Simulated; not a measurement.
# Atoms in CaZn₂Sb₂

CaZn₂Sb₂ in the trigonal space group P3̄m1; a = 4.441 Å and c = 7.463 Å. This is the relaxed structure, by r²SCAN.

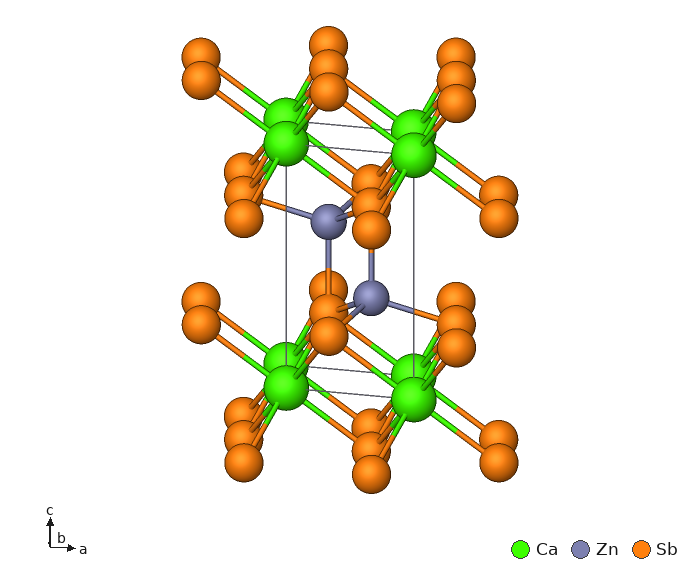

Thin lines mark the conventional cell. Atoms beyond the cell are drawn where they complete the neighbours of those inside.

Around each Ca lie six Sb, at the corners of an octahedron, 3.21 Å away. Around each Zn lie four Sb, at the corners of a tetrahedron, 2.69–2.79 Å away. The CaSb₆ octahedra share edges with one another. The ZnSb₄ tetrahedra share edges and corners with one another. Each Sb is bound to three Ca and four Zn. The bonds link all atoms into one three-dimensional net.

With 1 formula unit in a cell of 127.5 Å³ the density is 5.40 g/cm³.

Measured cost: 72 s on 4 threads of Arm Neoverse V2, shared host (cell relaxation, r2SCAN, CaZn2Sb2, 5 atoms, k-mesh 12×12×6, cutoff 500 eV).
